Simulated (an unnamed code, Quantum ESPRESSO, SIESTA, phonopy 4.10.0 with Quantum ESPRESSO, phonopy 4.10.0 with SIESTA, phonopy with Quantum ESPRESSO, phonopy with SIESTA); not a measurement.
# SnTe (Fm-3m): what a setting does to phonons from forces

Aim: how the phonons of SnTe (Fm-3m) from displaced cells move with one setting.

Main program and level: Quantum ESPRESSO 7.5; DFT PBEsol, plane waves, GBRV ultrasoft pseudopotentials (first level).

The database entry behind the starting cell differs from later determinations by our own check (about 0.3 % short), so it need not match the best structure at ambient conditions.

## Step 1: Set-up

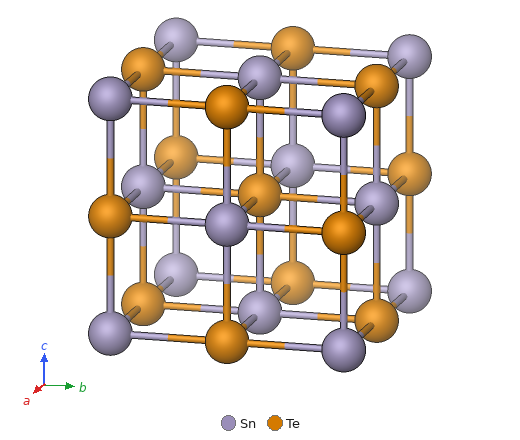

Start, viewed slightly off an axis; tin purple, tellurium orange. This picture shows the conventional cell, with its axes. Some periodic images of atoms are drawn too.

## Step 2: A probe with smearing

A cheap run with smearing and empty bands tells whether the crystal has a gap, which sets the smearing width and the k meshes later on.

This step: DFT PBEsol, scalar-relativistic, plane waves, PAW; PAW set soft_1 (unnamed code).

input.yaml

```yaml
crystal:
  lattice:
    - [-3.15085, 0.0, 3.15085]
    - [0.0, 3.15085, 3.15085]
    - [-3.15085, 3.15085, 0.0]
  atoms:
    - { symbol: Sn, position: [0.0, 0.0, 0.0] }
    - { symbol: Te, position: [0.5, 0.5, 0.5] }
kpoints:
  mp_grid: { grid: [6, 6, 6] }
hamiltonian:
  xc: pbesol
  pseudopotentials: { kind: paw, paw: { folder: soft_1 }, xc_functional: pbe }
scf:
  occupations: { method: gaussian, width: 0.1 }
output:
  forces: true
  stress: true
  eigenvalues: true
```

Launch:

```console
dft run input.yaml --threads 4 --pin off --max-ram 9216MiB --backend cpu --events-out ev --progress --plain --runs-dir out
```

Numbers of over 12 decimals in the logs are rounded to 6 here.

The log of the run:

```text
Engine: dft, aarch64-unknown-linux-gnu
Pseudopotentials: kind: paw
Pseudopotential: Sn, paw, valence charge 14, recommended cutoff 420 eV (normal), soft_1/Sn.paw
Pseudopotential: Te, paw, valence charge 16, recommended cutoff 420 eV (normal), soft_1/Te.paw
Functional definition: PBEsol
  exchange = pbesol_x
  correlation = pbesol_c
Crystal: 2 atoms, lattice volume = 62.562 Å³
Basis set: ecut = 420 eV, 1243 PW (Γ), exchange–correlation on 60×60×60 points (8 copies of the dense FFT grid, shifted against one another)
Bands: 19, of which v1, the nominal top of the filled ones, is band 15 counted from 1 (14 counted from 0)
Symmetry: 48 space group operations
Space group: Fm-3m (ITA 225), of the structure as read, at distance tolerance 4.0e-5 Å
k-points: 16 of 216
Non-local potential: Sn, projectors of the file, l = 0: 2, l = 1: 2, l = 2: 2, l = 3: 1
[...]
E_ewald      = -2925.490525
  E_core_change = 0.659651  (= ΣΔE_core)
  E_smearing   = -0.001266  (= −TS)
  E_closure    = 0.000000  (closes the sum)
  Σ components = -12852.009535   (vs F -12852.009535, Δ=0.00e0)
--- Forces (eV/Å), atoms counted from 1 ---
  atom   1  Sn     0.00000000     0.00000000     0.00000000
  atom   2  Te    -0.00000000    -0.00000000     0.00000000
  max |Σ_I F_I| component: 1.87e-29 eV/Å
--- Stress (GPa, compression-positive) ---
       -0.325851       0.000000       0.000000
        0.000000      -0.325851      -0.000000
        0.000000      -0.000000      -0.325851
  P = ⅓ Tr σ = -0.3259 GPa (-3.259 kbar)
--- Band table (eV; the first three rows and the last of 16) ---
  k-point 0: bands = [... 11 lower, 4.8229, 7.4144, 7.4144, 7.4144, 12.8785, 12.8785, 12.8785, 14.2859]
  k-point 1: bands = [... 11 lower, 3.7157, 7.4566, 7.4566, 8.1437, 11.8340, 11.8340, 11.8608, 14.2440]
  k-point 2: bands = [... 11 lower, 2.0437, 7.6112, 7.6112, 8.9173, 10.4848, 10.4848, 10.5145, 15.3470]
  k-point 15: bands = [... 11 lower, 2.3330, 4.3007, 5.1854, 7.6548, 11.6445, 12.9383, 14.9242, 15.1132]
[key lines of the parts left out:]
SCF converged after 6 iterations
Free energy (F): -12852.009535 eV
Fermi energy:    9.564921 eV
```

It took 0.59 s on 4 threads of Arm Neoverse V1, shared host; peak memory 0.32 GiB.

Worked out from the results:

- pressure: -0.3259 GPa
- volume per atom: 31.28 Å³
- gap on the k-mesh: 0.1415 eV

A gap of 0.14 eV on this mesh is too small to trust, so smearing is kept; the start stands at -0.33 GPa.

## Step 3: The level's own cell, Quantum ESPRESSO PBEsol

A level has its own equilibrium cell, which is sought here; levels that aren't relaxed below take the first one's cell. Plane waves with GBRV ultrasoft potentials: the basis doesn't move with the atoms and converges with the cutoff.

This step: DFT PBEsol, plane waves, GBRV ultrasoft pseudopotentials (Quantum ESPRESSO 7.5).

relax.py

```python
import os
import numpy as np
from ase.io import read, write
from ase.calculators.espresso import Espresso, EspressoProfile
from ase.constraints import FixSymmetry
from ase.optimize import BFGS
from ase.filters import FrechetCellFilter

def calculator(label):
    return Espresso(profile=EspressoProfile(command='mpirun -n 4 pw.x -nk 4', pseudo_dir=os.path.abspath('pseudo')), directory=label,
                    pseudopotentials={'Sn': 'Sn.upf', 'Te': 'Te.upf'}, kpts=(8, 8, 8),
                    input_data=dict(ecutwfc=54.0, ecutrho=324.0, occupations='smearing', smearing='fd', degauss=0.00735, conv_thr=1e-10,
                                    mixing_beta=0.7, electron_maxstep=200, tprnfor=True, tstress=True))

atoms = read('POSCAR')
atoms.set_constraint(FixSymmetry(atoms, symprec=1e-3))
atoms.calc = calculator('relax')
opt = BFGS(FrechetCellFilter(atoms), trajectory='relax.traj')
if not opt.run(fmax=0.002, steps=80):
    raise RuntimeError('relaxation not converged')
print('cell', atoms.cell.cellpar().round(4), 'volume per atom', round(atoms.get_volume() / len(atoms), 4))
```

POSCAR

```
Sn Te
 1.0000000000000000
    -3.1508500000000002    0.0000000000000000    3.1508500000000002
     0.0000000000000000    3.1508500000000002    3.1508500000000002
    -3.1508500000000002    3.1508500000000002    0.0000000000000000
 Sn  Te 
   1   1
Direct
 -0.0000000000000000  0.0000000000000000 -0.0000000000000000
  0.5000000000000000  0.5000000000000000  0.5000000000000000
```

Launch:

```console
python relax.py
```

The log of the run:

```text
[clock times left out]
Step          Energy          fmax
BFGS:    0    -2522.427753        0.208486
BFGS:    1    -2522.428332        0.168585
BFGS:    2    -2522.426703        0.005920
BFGS:    3    -2522.426880        0.000618
cell [ 4.4224  4.4224  4.4224 60.     60.     60.    ] volume per atom 30.579
```

Step by step:

| step | energy less that of the first step (eV) | volume (Å³) |
| --- | --- | --- |
| 1 | 0.0000 | 62.56 |
| 2 | -0.0006 | 62.28 |
| 3 | 0.0010 | 61.12 |
| 4 | 0.0009 | 61.16 |

| conventional cell, symmetrised | before | after | change |
| --- | --- | --- | --- |
| a (Å) | 6.302 | 6.254 | -0.8 % |
| b (Å) | 6.302 | 6.254 | -0.8 % |
| c (Å) | 6.302 | 6.254 | -0.8 % |
| volume (Å³/atom) | 31.28 | 30.58 | -2.2 % |

Final coordinates:

```
Sn Te
1.0
    -3.12710    0.00000    3.12710
     0.00000    3.12710    3.12710
    -3.12710    3.12710    0.00000
Sn Te
1 1
Cartesian
  0.0000 0.0000 0.0000
  -3.1271 3.1271 3.1271
```

Worked out from the results:

```yaml
volume_per_atom: 30.58 Å³
```

The cutoff is raised for this step, since the stress converges more slowly than the forces and a low one would shrink the cell.

## Step 4: Forces on displaced atoms, Quantum ESPRESSO PBEsol (own cell)

At the zone centre all cells move alike, so single atoms of the unit cell are moved, by 0.02 Å along the few directions that symmetry leaves unlike. A plane-wave run of another program serves as the yardstick of the series.

forces.py

```python
import os
import numpy as np
from ase.io import read, write
from ase.calculators.espresso import Espresso, EspressoProfile
from glob import glob

def calculator(label):
    return Espresso(profile=EspressoProfile(command='mpirun -n 4 pw.x -nk 4', pseudo_dir=os.path.abspath('pseudo')), directory=label,
                    pseudopotentials={'Sn': 'Sn.upf', 'Te': 'Te.upf'}, kpts=(8, 8, 8),
                    input_data=dict(ecutwfc=40.0, ecutrho=240.0, occupations='smearing', smearing='fd', degauss=0.00735, conv_thr=1e-10,
                                    mixing_beta=0.7, electron_maxstep=200, tprnfor=True, tstress=False))

forces = []
for name in sorted(glob('POSCAR-*')):
    atoms = read(name, format='vasp')
    atoms.calc = calculator(name.replace('POSCAR', 'disp'))
    forces.append(atoms.get_forces())
    print(name, 'energy', round(atoms.get_potential_energy(), 6), 'eV  largest force', round(float(abs(forces[-1]).max()), 5), 'eV/A', flush=True)
np.save('forces.npy', np.array(forces))
```

POSCAR

```
Sn Te
 1.0000000000000000
    -3.1270958000000002    0.0000000000000000    3.1270958000000011
     0.0000000000000000    3.1270958000000002    3.1270958000000011
    -3.1270958000000002    3.1270958000000002    0.0000000000000000
 Sn  Te 
   1   1
Direct
  0.0000000000000000  0.0000000000000000 -0.0000000000000000
  0.4999999999999999  0.5000000000000000  0.5000000000000000
```

displace.py

```python
import phonopy
from phonopy.interface.calculator import read_crystal_structure, write_supercells_with_displacements

cell, info = read_crystal_structure('POSCAR', interface_mode='vasp')
ph = phonopy.Phonopy(cell, supercell_matrix=[1, 1, 1], primitive_matrix='P')
ph.generate_displacements(distance=0.02)
write_supercells_with_displacements('vasp', ph.supercell, ph.supercells_with_displacements)
ph.save('phonopy_disp.yaml')
print(len(ph.supercells_with_displacements), 'displaced supercells of', len(ph.supercell), 'atoms')
```

Launch:

```console
python displace.py
python forces.py
```

The log of the run:

```text
POSCAR-001 energy -2522.302796 eV  largest force 0.00366 eV/A
POSCAR-002 energy -2522.302796 eV  largest force 0.0037 eV/A
```

The largest force component is 0.0037 eV/Å; forces this small want a tight SCF. The forces are taken at 40 Ry, well under the cutoff of the relaxation, so they carry a larger basis error.

## Step 5: Force constants by phonopy, Quantum ESPRESSO PBEsol (own cell)

Forces over shifts give the constants, symmetry fills in the rest, and the drift of the forces is removed so that the acoustic modes vanish at Γ.

phonons.py

```python
import numpy as np
import phonopy

ph = phonopy.load('phonopy_disp.yaml', produce_fc=False, is_nac=False)
f = np.load('forces.npy')
ph.forces = f - f.mean(axis=1, keepdims=True)
ph.produce_force_constants()
ph.symmetrize_force_constants()
ph.run_qpoints([[0, 0, 0]])
print('THz', np.round(ph.qpoints.frequencies[0], 3))
ph.set_irreps([0, 0, 0], degeneracy_tolerance=0.05)
ph.show_irreps()
```

Launch:

```console
python phonons.py
```

The log of the run:

```text
THz [0.    0.    0.    1.017 1.017 1.017]

-------------------------------
  Irreducible representations
-------------------------------
q-point: [0. 0. 0.]
Point group: m-3m
Point group at q-point: m-3m

Original rotation matrices:

     1         2         3         4         5         6
 --------  --------  --------  --------  --------  --------
  1  0  0  -1  0  0   1  1  1  -1 -1 -1   0  1  0   0 -1  0
  0  1  0   0 -1  0   0  0 -1   0  0  1   1  0  0  -1  0  0
  0  0  1   0  0 -1  -1  0  0   1  0  0  -1 -1 -1   1  1  1

     7         8         9        10        11        12
 --------  --------  --------  --------  --------  --------
  0  0 -1   0  0  1   0  0  1   0  0 -1  -1  0  0   1  0  0
  1  1  1  -1 -1 -1  -1 -1 -1   1  1  1   0 -1  0   0  1  0
  0 -1  0   0  1  0   1  0  0  -1  0  0   1  1  1  -1 -1 -1

    13        14        15        16        17        18
 --------  --------  --------  --------  --------  --------
 -1 -1 -1   1  1  1   0 -1  0   0  1  0   0  0  1   0  0 -1
  0  0  1   0  0 -1  -1  0  0   1  0  0   0  1  0   0 -1  0
  0  1  0   0 -1  0   0  0 -1   0  0  1  -1 -1 -1   1  1  1

    19        20        21        22        23        24
 --------  --------  --------  --------  --------  --------
 -1  0  0   1  0  0  -1 -1 -1   1  1  1   0 -1  0   0  1  0
  0  0 -1   0  0  1   1  0  0  -1  0  0   1  1  1  -1 -1 -1
  0 -1  0   0  1  0   0  0  1   0  0 -1  -1  0  0   1  0  0

    25        26        27        28        29        30
 --------  --------  --------  --------  --------  --------
  1  0  0  -1  0  0   1  1  1  -1 -1 -1   0  1  0   0 -1  0
 -1 -1 -1   1  1  1   0 -1  0   0  1  0   0  0  1   0  0 -1
  0  1  0   0 -1  0   0  0 -1   0  0  1   1  0  0  -1  0  0

    31        32        33        34        35        36
 --------  --------  --------  --------  --------  --------
  0  0 -1   0  0  1  -1 -1 -1   1  1  1   0 -1  0   0  1  0
[...]
37        38        39        40        41        42
 --------  --------  --------  --------  --------  --------
[...]
43        44        45        46        47        48
 --------  --------  --------  --------  --------  --------
[...]
Transformation matrix:

-0.500  0.000 -0.500
 0.000  0.500  0.500
 0.500  0.500  0.000

Rotation matrices after transformation matrix:

     E         i        C4        S4       C4^2       sgh
 --------  --------  --------  --------  --------  --------
[...]
C4        S4       C4^2       sgh       C2        sgd
 --------  --------  --------  --------  --------  --------
[...]
C4^2       sgh       C2        sgd       C3        S6
 --------  --------  --------  --------  --------  --------
[...]
C2        sgd       C3        S6        C4        S4
 --------  --------  --------  --------  --------  --------
[...]
C3        S6        C2        sgd       C3        S6
 --------  --------  --------  --------  --------  --------
[...]
C4        S4        C3        S6        C4        S4
 --------  --------  --------  --------  --------  --------
[...]
0  1  0   0 -1  0   0  0  1   0  0 -1   0  0  1   0  0 -1
  1  0  0  -1  0  0   1  0  0  -1  0  0   0 -1  0   0  1  0

    C3        S6        C2        sgd       C3        S6
 --------  --------  --------  --------  --------  --------
  0 -1  0   0  1  0  -1  0  0   1  0  0   0 -1  0   0  1  0
  0  0  1   0  0 -1   0  0  1   0  0 -1   0  0 -1   0  0  1
 -1  0  0   1  0  0   0  1  0   0 -1  0   1  0  0  -1  0  0

    C2        sgd       C3        S6        C4        S4
 --------  --------  --------  --------  --------  --------
 -1  0  0   1  0  0   0  1  0   0 -1  0   1  0  0  -1  0  0
  0  0 -1   0  0  1   0  0 -1   0  0  1   0  0 -1   0  0  1
  0 -1  0   0  1  0  -1  0  0   1  0  0   0  1  0   0 -1  0

Character table:

  1 (   0.000): T1u
    ( 3,   0.0) ( 3, 180.0) ( 1,   0.0) ( 1, 180.0) ( 1, 180.0) ( 1,   0.0)
    ( 1,   0.0) ( 1, 180.0) ( 1, 180.0) ( 1,   0.0) ( 1, 180.0) ( 1,   0.0)
    ( 1, 180.0) ( 1,   0.0) ( 1, 180.0) ( 1,   0.0) ( 0,   0.0) ( 0,   0.0)
    ( 1, 180.0) ( 1,   0.0) ( 0,   0.0) ( 0,   0.0) ( 1,   0.0) ( 1, 180.0)
    ( 0,   0.0) ( 0,   0.0) ( 1, 180.0) ( 1,   0.0) ( 0,   0.0) ( 0,   0.0)
    ( 1,   0.0) ( 1, 180.0) ( 0,   0.0) ( 0,   0.0) ( 1,   0.0) ( 1, 180.0)
    ( 0,   0.0) ( 0,   0.0) ( 1, 180.0) ( 1,   0.0) ( 0,   0.0) ( 0,   0.0)
    ( 1, 180.0) ( 1,   0.0) ( 0,   0.0) ( 0,   0.0) ( 1,   0.0) ( 1, 180.0)

  4 (   1.017): T1u
    ( 3,   0.0) ( 3, 180.0) ( 1,   0.0) ( 1, 180.0) ( 1, 180.0) ( 1,   0.0)
    ( 1,   0.0) ( 1, 180.0) ( 1, 180.0) ( 1,   0.0) ( 1, 180.0) ( 1,   0.0)
    ( 1, 180.0) ( 1,   0.0) ( 1, 180.0) ( 1,   0.0) ( 0,   0.0) ( 0,   0.0)
    ( 1, 180.0) ( 1,   0.0) ( 0,   0.0) ( 0,   0.0) ( 1,   0.0) ( 1, 180.0)
    ( 0,   0.0) ( 0,   0.0) ( 1, 180.0) ( 1,   0.0) ( 0,   0.0) ( 0,   0.0)
    ( 1,   0.0) ( 1, 180.0) ( 0,   0.0) ( 0,   0.0) ( 1,   0.0) ( 1, 180.0)
    ( 0,   0.0) ( 0,   0.0) ( 1, 180.0) ( 1,   0.0) ( 0,   0.0) ( 0,   0.0)
    ( 1, 180.0) ( 1,   0.0) ( 0,   0.0) ( 0,   0.0) ( 1,   0.0) ( 1, 180.0)
```

Worked out from the results:

```yaml
highest_optical_zone_centre_mode_no_lo_to_term: 33.92 cm⁻¹
lowest_optical_zone_centre_mode: 33.92 cm⁻¹
```

No LO-TO term; unit eigenvectors of the mass-weighted matrix. Modes at Γ, with each element's share of the kinetic energy:

| mode | frequency (cm⁻¹) | symmetry | Sn % | Te % |
| --- | --- | --- | --- | --- |
| 1 | 0.0 | T1u | 48 | 52 |
| 2 | 0.0 | T1u | 48 | 52 |
| 3 | 0.0 | T1u | 48 | 52 |
| 4 | 33.9 | T1u | 52 | 48 |
| 5 | 33.9 | T1u | 52 | 48 |
| 6 | 33.9 | T1u | 52 | 48 |

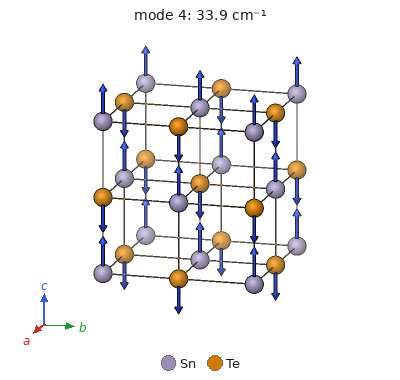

Displacement patterns of mode 4 at Γ; arrows are exaggerated. Some periodic images of atoms are drawn too.

The lowest optical mode at Γ lies at 34 cm⁻¹.

## Step 6: Displaced cells, cutoff 600 Ry

The cutoff sets the plane-wave basis or, with atomic orbitals, the real-space grid on which the energy ripples as atoms move; second derivatives magnify both errors, so it is scanned. Strictly confined atomic orbitals (DZP) keep the basis small; forces then carry an error of the basis and a ripple from the real-space grid.

This step: DFT PBEsol, numerical atomic orbitals (DZP), PseudoDojo norm-conserving pseudopotentials converted to PSML (SIESTA 5.4.2).

forces.py

```python
import os
import numpy as np
from ase.io import read, write
from ase.units import Rydberg
from ase.calculators.siesta import Siesta
from ase.calculators.siesta.parameters import Species
from glob import glob

def calculator(label):
    return Siesta(label='siesta', directory=label, command='mpirun -n 4 siesta < PREFIX.fdf > PREFIX.out', xc='PBEsol', basis_set='DZP',
                  energy_shift=0.01 * Rydberg, mesh_cutoff=600 * Rydberg, spin='non-polarized', pseudo_path=os.path.abspath('pseudo'), symlink_pseudos=True,
                  species=[Species(symbol=e, basis_set='DZP', pseudopotential=e + '.psml') for e in ['Sn', 'Te']],
                  fdf_arguments={'kgrid.MonkhorstPack': ['8 0 0 0.0', '0 8 0 0.0', '0 0 8 0.0'], 'SCF.DM.Tolerance': 1e-6, 'MaxSCFIterations': 200, 'SCF.MustConverge': True,
                                 'ElectronicTemperature': '0.1 eV', 'SCF.Mixer.Weight': 0.2, 'SCF.Mixer.History': 8, 'Diag.ParallelOverK': True})

forces = []
for name in sorted(glob('POSCAR-*')):
    atoms = read(name, format='vasp')
    atoms.calc = calculator(name.replace('POSCAR', 'disp'))
    forces.append(atoms.get_forces())
    print(name, 'energy', round(atoms.get_potential_energy(), 6), 'eV  largest force', round(float(abs(forces[-1]).max()), 5), 'eV/A', flush=True)
np.save('forces.npy', np.array(forces))
```

POSCAR is that of step 4.

displace.py is that of step 4.

Launch:

```console
python displace.py
python forces.py
```

The log of the run:

```text
POSCAR-001 energy -4986.753002 eV  largest force 0.01764 eV/A
POSCAR-002 energy -4986.752995 eV  largest force 0.0176 eV/A
```

The largest force component is 0.018 eV/Å.

## Step 7: From forces to phonons, cutoff 600 Ry

phonons.py is that of step 5.

Launch:

```console
python phonons.py
```

The log of the run:

```text
THz [-0.     0.     0.     2.214  2.214  2.214]

-------------------------------
  Irreducible representations
-------------------------------
q-point: [0. 0. 0.]
Point group: m-3m
Point group at q-point: m-3m

Original rotation matrices:

     1         2         3         4         5         6
 --------  --------  --------  --------  --------  --------
  1  0  0  -1  0  0   1  1  1  -1 -1 -1   0  1  0   0 -1  0
  0  1  0   0 -1  0   0  0 -1   0  0  1   1  0  0  -1  0  0
  0  0  1   0  0 -1  -1  0  0   1  0  0  -1 -1 -1   1  1  1

     7         8         9        10        11        12
 --------  --------  --------  --------  --------  --------
[...]
13        14        15        16        17        18
 --------  --------  --------  --------  --------  --------
[...]
37        38        39        40        41        42
[...]
43        44        45        46        47        48
[...]
Transformation matrix:

-0.500  0.000 -0.500
 0.000  0.500  0.500
 0.500  0.500  0.000

[...]
C4        S4       C4^2       sgh       C2        sgd
[...]
C4^2       sgh       C2        sgd       C3        S6
[...]
C2        sgd       C3        S6        C4        S4
[...]
C3        S6        C2        sgd       C3        S6
[...]
C4        S4        C3        S6        C4        S4
[...]
C3        S6        C2        sgd       C3        S6
 --------  --------  --------  --------  --------  --------
[...]
C2        sgd       C3        S6        C4        S4
 --------  --------  --------  --------  --------  --------
[...]
0  0 -1   0  0  1   0  0 -1   0  0  1   0  0 -1   0  0  1
  0 -1  0   0  1  0  -1  0  0   1  0  0   0  1  0   0 -1  0

Character table:

  1 (  -0.000): T1u
    ( 3,   0.0) ( 3, 180.0) ( 1,   0.0) ( 1, 180.0) ( 1, 180.0) ( 1,   0.0)
    ( 1,   0.0) ( 1, 180.0) ( 1, 180.0) ( 1,   0.0) ( 1, 180.0) ( 1,   0.0)
    ( 1, 180.0) ( 1,   0.0) ( 1, 180.0) ( 1,   0.0) ( 0,   0.0) ( 0,   0.0)
[...]
4 (   2.214): T1u
[...]
( 0,   0.0) ( 0,   0.0) ( 1, 180.0) ( 1,   0.0) ( 0,   0.0) ( 0,   0.0)
    ( 1, 180.0) ( 1,   0.0) ( 0,   0.0) ( 0,   0.0) ( 1,   0.0) ( 1, 180.0)
```

The highest optical mode goes from 34 cm⁻¹ in the first run to 74 cm⁻¹ in the same cell.

## Step 8: The two compared: Quantum ESPRESSO PBEsol GBRV ultrasoft 40 (own cell) and SIESTA PBEsol DZP, grid 600 Ry

Both runs label their modes, so like is set beside like.

Numbers from this step:

```yaml
root_mean_square_difference: 39.94 cm⁻¹
largest_difference: 39.94 cm⁻¹
```

Optical modes, paired by symmetry label. Frequencies side by side, by row:

| q (reciprocal lattice) | mode | Quantum ESPRESSO PBEsol GBRV ultrasoft 40 (own cell) (cm⁻¹) | SIESTA PBEsol DZP, grid 600 Ry (cm⁻¹) |
| --- | --- | --- | --- |
| 0 0 0 | 4 | 33.92 | 73.86 |
| 0 0 0 | 5 | 33.92 | 73.86 |
| 0 0 0 | 6 | 33.92 | 73.86 |

The largest difference on the solved modes is 39.9 cm⁻¹, 118 % of the first level's highest frequency, on a mode that goes from 34 to 74 cm⁻¹.

(Continued in part 2 of 2.)

[Host names and launcher messages were left out of these logs when they were recorded.]

[Logs are printed without paths, hosts, clocks, repeated set-up lines and the standing remarks that a program may print on its own settings, such as how far it seeks lower states.]

[Hosts, paths, dates, database ids (printed as entryN), source tags and the programs' standing remarks are cut or masked in the printed files.]
